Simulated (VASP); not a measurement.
```
Ca Pb O
1.0
     4.84700    0.00000    0.00000
     0.00000    4.84700    0.00000
     0.00000    0.00000    4.84700
Ca Pb O
3 1 1
Direct
  0.00000 0.50000 0.50000
  0.50000 0.00000 0.50000
  0.50000 0.50000 0.00000
  0.00000 0.00000 0.00000
  0.50000 0.50000 0.50000
```

Space group Pm-3m.

Theory: VASP Kohn-Sham DFT of a periodic cell, PBEsol, VASP PAW PBE potentials, recommended in VASP.

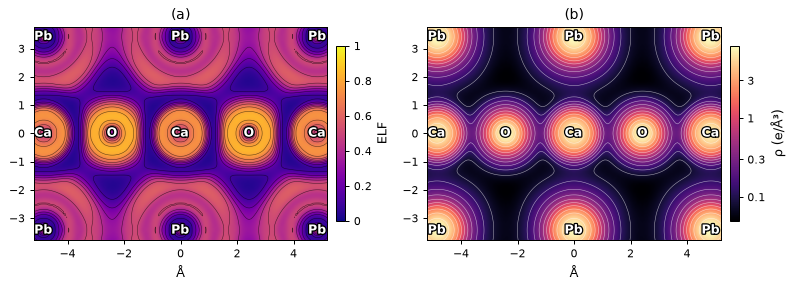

Ca₃PbO. (a) electron localisation function; (b) valence electron density on the (011̄) plane of the conventional cell.

Read the bonding off the picture.

- The section cuts through Ca, Pb and O sites.
- Ca–O (2.42 Å): ρ at the midpoint is about 0.24 e/Å³; the ELF peaks at about 0.85 in the valence shell of O, 0.6 Å from its nucleus, and drops to about 0.05 between the two atoms: a closed-shell, largely ionic contact.
- Ca–Pb (3.43 Å): ρ at the midpoint is about 0.13 e/Å³, with its minimum of 0.11 e/Å³ about 1.5 Å from Ca; the ELF peaks at about 0.55 in the valence shell of Pb, 1.5 Å from its nucleus, and drops to about 0.10 between the two atoms; no shared electron pair shows on this line.
- Between the atoms the lowest density in this plane is 0.05 e/Å³.
- The features right at Ca lie inside the PAW spheres, where the map follows smoothed inner orbitals and isn't to be read closely.

The PBEsol single point behind this (5 atoms in its input) needed 36 s (wall time) on one MPI rank of Intel Xeon Platinum 8488C (Sapphire Rapids). Launch command: `mpirun -np 1 vasp_std > vasp.out`. The host was shared with other jobs.
